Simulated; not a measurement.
# Vibrational modes of ZrB₂

ZrB₂, hexagonal, space group P6/mmm (No. 191). The arrows show how the atoms move in three of the vibrations at the zone centre; half a period later all arrows turn round. Modes computed with PBEsol in Quantum ESPRESSO and phonopy from the forces in 2 × 2 × 2 supercells with displaced atoms (a plane-wave cutoff of 544 eV and 12 × 12 × 10 k-points for the unit cell), at the computed lattice constants.

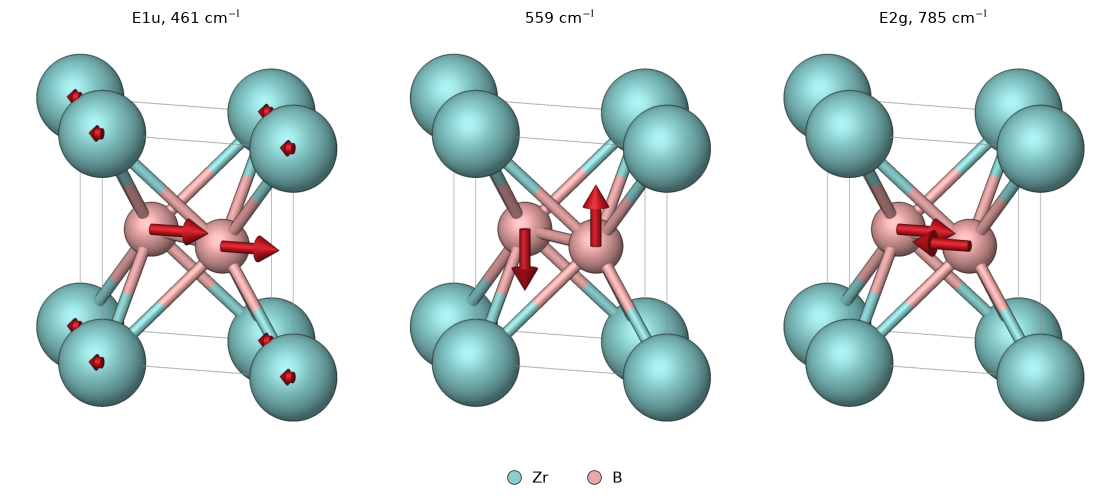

- The E1u mode at 461 cm⁻¹ is twofold, so the motion can also point elsewhere; in it B has 81 % of the kinetic energy.
- The mode at 559 cm⁻¹: the Zr atom stays at rest and the B atoms move.
- The E2g mode at 785 cm⁻¹ is twofold, so the motion can also point elsewhere; in it only B atoms move.

Wall times in the study that this comes from, which may hold more runs than are used here (Quantum ESPRESSO's pw.x, PBEsol, ZrB2, cutoff 40 Ry), on shared hosts:

| run | atoms | k-mesh | supercell | hardware | runs | wall time |
| --- | --- | --- | --- | --- | --- | --- |
| SCF | 3 | 6×6×6 | – | 8 MPI ranks of Arm Neoverse V1 | 1 | 1.8 s |
| cell relaxation | 3 | 15×15×10 | – | 8 MPI ranks of Arm Neoverse V1 | 1 | 22 s |
| SCF | 3 | 16×16×10 | – | 8 MPI ranks of Arm Neoverse V1 | 1 | 5.9 s |
| SCF | 24 in the unit cell | 6×6×5 | 2×2×2 | 4 MPI ranks of Arm Neoverse V1 | 2 | 7.6 to 13 min each |

[This study's Quantum ESPRESSO runs used version 7.5.]
